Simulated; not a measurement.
# Cu₂O: zone-centre modes as displacements

Cuprite (Cu₂O) in the cubic space group Pn3̄m; a = 4.222 Å. The arrows show how the atoms move in three of the vibrations at the zone centre; half a period later all arrows turn round. Modes computed with PBEsol by linear response, at the computed lattice constants.

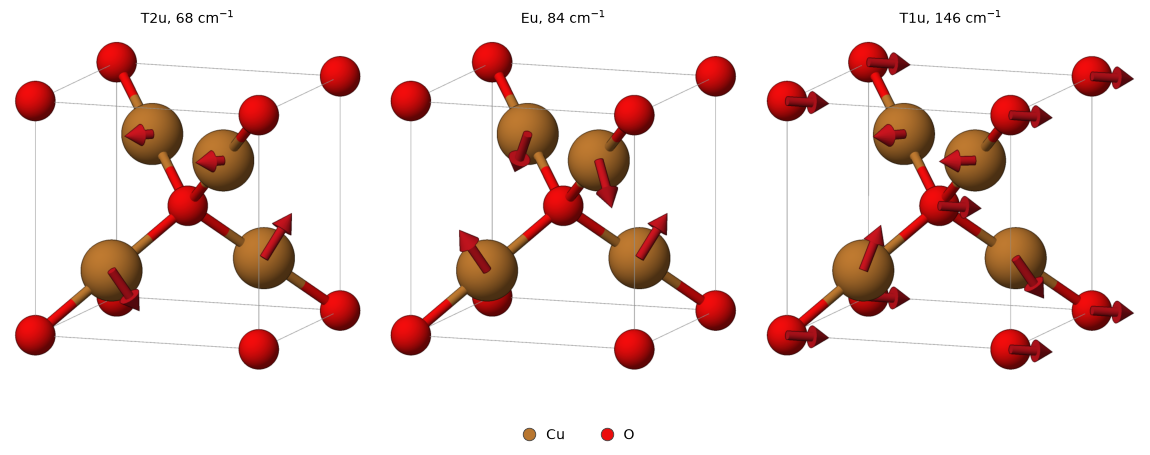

- The T2u mode at 68 cm⁻¹ is threefold, so the motion can also point elsewhere; in it the O atoms stay at rest and the Cu atoms move. It absorbs no infrared light.
- The Eu mode at 84 cm⁻¹ is twofold, so the motion can also point elsewhere; in it only Cu atoms move. It absorbs no infrared light.
- The T1u mode at 146 cm⁻¹ is threefold, so the motion can also point elsewhere; in it Cu has 88 % of the kinetic energy. It absorbs infrared light.

Run time: 52 s on 8 threads of Arm Neoverse V2, shared host (DFPT phonons, PBEsol, Cu2O, 6 atoms, k-mesh 8×8×8, cutoff 420 eV).
